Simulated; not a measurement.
# The band structure of AlN by PBEsol, PBE and LDA

AlN, hexagonal, space group P6₃mc (No. 186); a = 3.113 Å and c = 4.981 Å. The same cell and path were run with PBEsol, PBE and LDA. Each set has its zero at its own valence-band top.

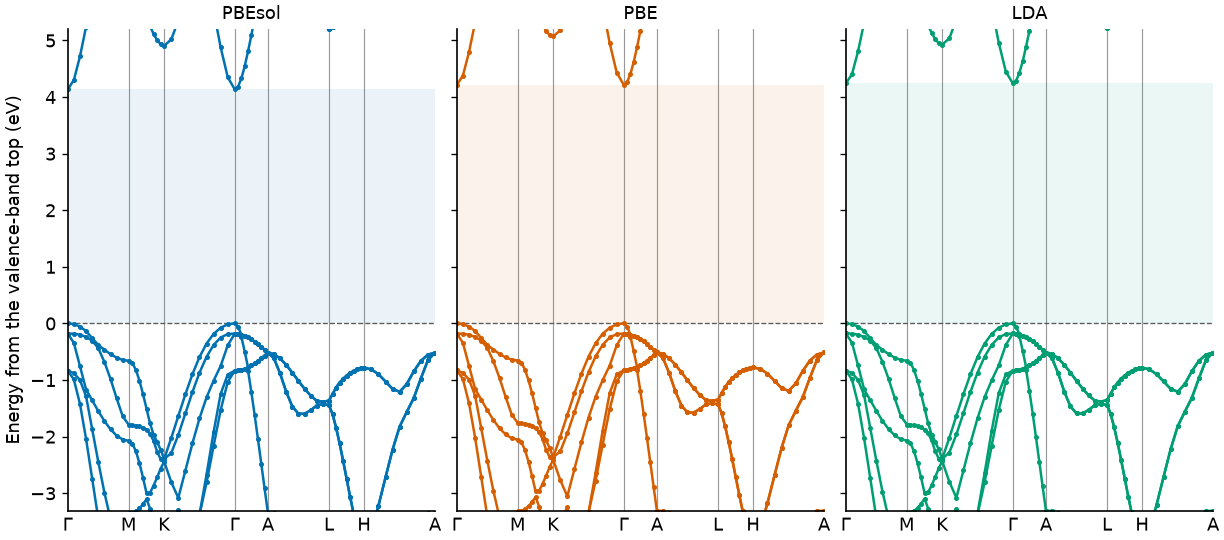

| functional | gap on the path (eV) | smallest vertical gap (eV) | valence top | conduction bottom |
| --- | --- | --- | --- | --- |
| PBEsol | 4.13 | 4.13 | Γ | Γ |
| PBE | 4.21 | 4.21 | Γ | Γ |
| LDA | 4.24 | 4.24 | Γ | Γ |

LDA gives the widest gap on this path, 4.24 eV, and PBEsol the narrowest, 4.13 eV: 0.11 eV apart. Both band edges stay at the same points.

Values given without a source come from calculations.

What the underlying runs cost (SCF, bands and DOS, AlN, 4 atoms, k-mesh 12×12×6, cutoff 420 eV, dense mesh 18×18×10), all on 2 threads of Arm Neoverse V1, shared host:

| level | wall time |
| --- | --- |
| PBE | 12 s |
| PBEsol | 12 s |
| LDA | 12 s |
